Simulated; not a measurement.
# C₂H₈N₂: trial inputs and their diagnosis

Aim: try 3 inputs for C₂H₈N₂ as typed, read how each ends, and find what has to change.

Program: an electronic-structure code, Gaussian basis. Level of theory: the settings change from run to run. These are calculated values, not measurements.

### 1 The relaxed structure

The geometry comes from an earlier relaxation with PBE0-D4 in a triple-zeta def2 set; it is a stationary point, not always the lowest conformer.

SMILES `NCCN`, 12 atoms, charge 0, spin multiplicity 1.

Atoms are counted from 1 here; the program's logs count them from 0.

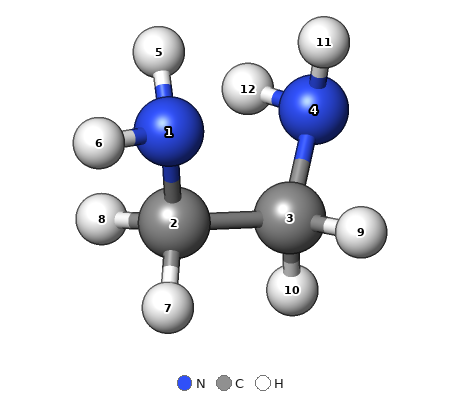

The structure; nitrogen blue, carbon grey, hydrogen white; atoms are numbered from 1 in the order of the file.

### 2 Try 1

in.yaml

```yaml
crystal:
  periodic: [false, false, false]
  atoms:
    - {symbol: N, position_ang: [-0.442812, 0.664010, -0.505135]}
    - {symbol: C, position_ang: [-0.182558, 0.356654, 0.397594]}
    - {symbol: C, position_ang: [0.529997, -0.167497, 0.273820]}
    - {symbol: N, position_ang: [0.379098, -0.894387, -0.308751]}
    - {symbol: H, position_ang: [-0.717826, 0.281803, -0.753974]}
    - {symbol: H, position_ang: [-0.866283, 1.107335, -0.355111]}
    - {symbol: H, position_ang: [-0.000411, 0.869853, 0.724531]}
    - {symbol: H, position_ang: [-0.755003, 0.033178, 0.765079]}
    - {symbol: H, position_ang: [1.182187, 0.170522, 0.010854]}
    - {symbol: H, position_ang: [0.841377, -0.540473, 0.996121]}
    - {symbol: H, position_ang: [0.308538, -0.733818, -0.849619]}
    - {symbol: H, position_ang: [-0.089957, -1.214497, -0.096699]}
basis:
  gaussian: {orbitals: aug-pcseg-2}
hamiltonian: {xc: {name: PBE0}, dispersion: d3bjatm}
output: {forces: true}
```

Started as:

```sh
$ dft run in.yaml --threads 4 --pin off --events-out ev --progress --plain --max-ram 10444MiB
```

What it wrote, shortened:

```text
Functional definition: PBE0
  name "PBE0"
  cite "Adamo & Barone, J. Chem. Phys. 110, 6158 (1999) doi:10.1063/1.478522"
  cite "Perdew, Burke & Ernzerhof, Phys. Rev. Lett. 77, 3865 (1996) doi:10.1103/PhysRevLett.77.3865"
  parent pbe
[...]
1268 factors; their error is unknown
[...]
mean field -5062.19280665 eV, -186.0321543668 hartree, gradient 1.7e-5 eV, S^2 0.000000; 0 other end points of the search recorded, 5 dependent functions left out
[...]
reference -5062.19285721 eV, -186.0321562251 hartree; 17, 17 occupied and 346, 346 virtual orbitals, 1268 factors
Total energy: -5062.39191918 eV, -186.0394716174 hartree
Atom 0 at    -0.442812     0.664010    -0.505135 Å, force    79.971533    75.004852   -11.760690 eV/Å
Atom 1 at    -0.182558     0.356654     0.397594 Å, force   -61.090302    12.922606    23.593579 eV/Å
Atom 2 at     0.529997    -0.167497     0.273820 Å, force    81.408197   -16.112663    37.890300 eV/Å
Atom 3 at     0.379098    -0.894387    -0.308751 Å, force    60.477880   -57.618597    15.758342 eV/Å
Atom 4 at    -0.717826     0.281803    -0.753974 Å, force   -66.671261   -92.785106   -65.215544 eV/Å
Atom 5 at    -0.866283     1.107335    -0.355111 Å, force   -44.561052    48.917144    10.811936 eV/Å
Atom 6 at    -0.000411     0.869853     0.724531 Å, force    17.755610    54.185750    37.698123 eV/Å
Atom 7 at    -0.755003     0.033178     0.765079 Å, force   -24.977210   -14.029499    17.429722 eV/Å
Atom 8 at     1.182187     0.170522     0.010854 Å, force    23.540477    13.836105    -7.456674 eV/Å
Atom 9 at     0.841377    -0.540473     0.996121 Å, force     6.810384    -4.984182    14.318032 eV/Å
Atom 10 at     0.308538    -0.733818    -0.849619 Å, force   -11.920641    25.546091   -98.398383 eV/Å
Atom 11 at    -0.089957    -1.214497    -0.096699 Å, force   -60.743615   -44.882502    25.331256 eV/Å
Dipole moment:    -0.507167     0.135447     0.081959 e Å
```

Run time: 8.5 s. Hardware: 4 threads of Arm Neoverse V1, shared host; peak memory 1.4 GiB.

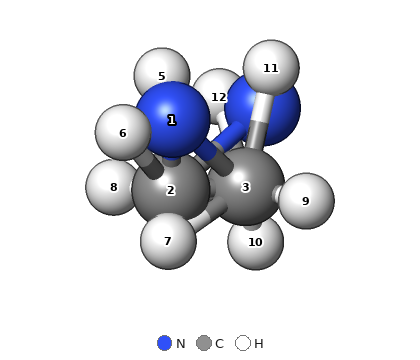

The geometry of this input.

**Diagnosis.** It ended without an error, which proves nothing about the input. The geometry is squeezed well below its size. The shortest distance is 0.53 Å (N1–H5), against 1.01 Å in the relaxed molecule. Its coordinates are also moved off the relaxed structure. Its energy is no property of the relaxed molecule. Fix: use the relaxed coordinates.

### 3 Try 2

in.yaml

```yaml
crystal:
  periodic: [false, false, false]
  atoms:
    - {symbol: N, position_ang: [-0.522722, 0.674775, -0.428244]}
    - {symbol: C, position_ang: [-0.183735, 0.415170, 0.339982]}
    - {symbol: C, position_ang: [0.532804, -0.232142, 0.232000]}
    - {symbol: N, position_ang: [0.401917, -0.896185, -0.273389]}
    - {symbol: H, position_ang: [-0.718907, 0.280005, -0.754880]}
    - {symbol: H, position_ang: [-1.003029, 1.113709, -0.349643]}
    - {symbol: H, position_ang: [-0.002787, 0.860280, 0.719719]}
    - {symbol: H, position_ang: [-0.768037, 0.031149, 0.780011]}
    - {symbol: H, position_ang: [1.027454, 0.169631, -0.027736]}
    - {symbol: H, position_ang: [0.731987, -0.473387, 0.823042]}
    - {symbol: H, position_ang: [0.345759, -0.730494, -0.989095]}
    - {symbol: H, position_ang: [-0.085461, -1.222876, -0.094845]}
basis:
  gaussian: {orbitals: def2-SVPD}
hamiltonian: {xc: {name: B2GP-PLYP}}
output: {forces: true}
```

The command is unchanged.

What it wrote, shortened:

```text
Functional definition: B2GP-PLYP
  name "B2GP-PLYP"
  cite "Karton, Tarnopolsky, Lamère, Schatz & Martin, J. Phys. Chem. A 112, 12868 (2008) doi:10.1021/jp801805p"
  cite "Becke, Phys. Rev. A 38, 3098 (1988) doi:10.1103/PhysRevA.38.3098"
  cite "Lee, Yang & Parr, Phys. Rev. B 37, 785 (1988) doi:10.1103/PhysRevB.37.785"
[...]
1420 factors; integrals over basis functions are off by at most 2.0e-4 eV
[...]
mean field -5036.18219748 eV, -185.0762821105 hartree, gradient 2.8e-6 eV, S^2 0.000000; 0 other end points of the search recorded, 0 dependent functions left out
4 core orbitals not correlated: weight in the atoms' cores, before any rotation towards them, 1.000 or more for the frozen orbitals, at most 0.000 for the correlated occupied ones
reference -5036.18230876 eV, -185.0762862001 hartree; 13, 13 occupied and 127, 127 virtual orbitals, 1420 factors
[...]
Atom 2 at     0.532804    -0.232142     0.232000 Å, force    35.541008    54.494635    54.120396 eV/Å
Atom 3 at     0.401917    -0.896185    -0.273389 Å, force    38.999025   -89.161811   -85.809302 eV/Å
Atom 4 at    -0.718907     0.280005    -0.754880 Å, force   -42.667407   -85.217551   -74.091091 eV/Å
Atom 5 at    -1.003029     1.113709    -0.349643 Å, force   -42.193421    40.038770     3.946970 eV/Å
Atom 6 at    -0.002787     0.860280     0.719719 Å, force    23.490711    57.995577    50.837695 eV/Å
Atom 7 at    -0.768037     0.031149     0.780011 Å, force   -15.988260   -10.755903    14.655734 eV/Å
Atom 8 at     1.027454     0.169631    -0.027736 Å, force    38.783957    29.302126   -16.242544 eV/Å
Atom 9 at     0.731987    -0.473387     0.823042 Å, force    18.749289   -17.001656    51.813684 eV/Å
Atom 10 at     0.345759    -0.730494    -0.989095 Å, force    -2.285151     4.185198   -32.547171 eV/Å
Atom 11 at    -0.085461    -1.222876    -0.094845 Å, force   -61.645884   -45.341533    20.524551 eV/Å
Dipole moment:    -0.383337     0.164269     0.023817 e Å
```

Run time: 6 s. Hardware: 4 threads of Arm Neoverse V1, shared host; peak memory 0.54 GiB.

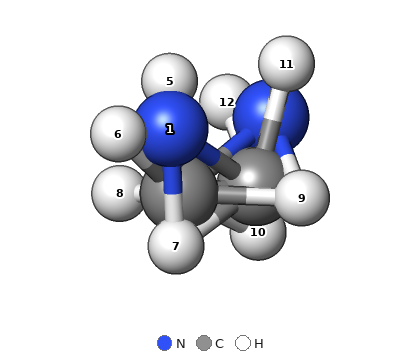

The geometry of this input.

**Diagnosis.** It ended without an error, which proves nothing about the input. The geometry is squeezed well below its size. The shortest distance is 0.55 Å (N1–H5), against 1.01 Å in the relaxed molecule. Its energy is no property of the relaxed molecule. Cure: use the relaxed coordinates.

### 4 Try 3

in.yaml

```yaml
crystal:
  periodic: [false, false, false]
  atoms:
    - {symbol: N, position_ang: [-0.746746, 1.124625, -0.713740]}
    - {symbol: C, position_ang: [-0.306226, 0.593100, 0.566636]}
    - {symbol: C, position_ang: [0.888007, -0.331631, 0.386667]}
    - {symbol: N, position_ang: [0.669862, -1.493642, -0.455649]}
    - {symbol: H, position_ang: [-1.198178, 0.400008, -1.258134]}
    - {symbol: H, position_ang: [-1.432899, 1.856181, -0.582739]}
    - {symbol: H, position_ang: [-0.003981, 1.433801, 1.199532]}
    - {symbol: H, position_ang: [-1.097196, 0.051916, 1.114302]}
    - {symbol: H, position_ang: [1.712424, 0.242330, -0.046227]}
    - {symbol: H, position_ang: [1.219979, -0.676267, 1.371736]}
    - {symbol: H, position_ang: [0.493941, -1.217491, -1.412993]}
    - {symbol: H, position_ang: [-0.122088, -2.038127, -0.135492]}
basis:
  gaussian: {orbitals: aug-cc-pVDZ, fitting: {mean_field: cc-pVTZ-jkfit}}
hamiltonian: {xc: {name: PBE1PBE}}
accuracy: high
```

Same command.

What it wrote:

```text
Error: YAML parse error: error: line 18 column 19: hamiltonian.xc: no functional is named "PBE1PBE"; the names, which are not case-sensitive, are SVWN5, SPW92, PBE, PBE0, PBEsol, revPBE, revPBE0, RPBE, rPW86-PBE, HSE06, wPBEh, LC-wPBE, HISS, HF, BLYP, B3LYP, B3LYP5, BHLYP, CAM-B3LYP, r2SCAN, r2SCANh, r2SCAN0, r2SCAN50, B97, wB97, wB97X, wB97X-V, B97M-V, wB97M-V, B2PLYP, B2GP-PLYP, PBE0-DH, PBE-QIDH
  --> <input>:18:19
   |
16 | basis:
17 |   gaussian: {orbitals: aug-cc-pVDZ, fitting: {mean_field: cc-pVTZ-jkfit}}
18 | hamiltonian: {xc: {name: PBE1PBE}}
   |                   ^ hamiltonian.xc: no functional is named "PBE1PBE"; the names, which are not case-sensitive, are SVWN5, SPW92, PBE, PBE0, PBEsol, revPBE, revPBE0, RPBE, rPW86-PBE, HSE06, wPBEh, LC-wPBE, HISS, HF, BLYP, B3LYP, B3LYP5, BHLYP, CAM-B3LYP, r2SCAN, r2SCANh, r2SCAN0, r2SCAN50, B97, wB97, wB97X, wB97X-V, B97M-V, wB97M-V, B2PLYP, B2GP-PLYP, PBE0-DH, PBE-QIDH
19 | accuracy: high
   |
```

It took 0.05 s on 4 threads of Arm Neoverse V1, shared host.

**Diagnosis.** The program refused the input. The method's name isn't one that the program takes here. Fix: name a functional that the program knows.

### 5 How the tries ended

```
try                level      ended                                                    cause    time
  1     PBE0/aug-pcseg-2  converged             the geometry is squeezed well below its size   8.5 s
  2  B2GP-PLYP/def2-SVPD  converged             the geometry is squeezed well below its size     6 s
  3  PBE1PBE/aug-cc-pVDZ    refused  the method's name isn't one that the program takes here  0.05 s
```

**Reading.** 2 converged, 1 refused. A refusal costs next to no computing time. The dangerous case is the input that converges on a wrong geometry, charge, spin, basis or grid: often only a look at the input shows it.
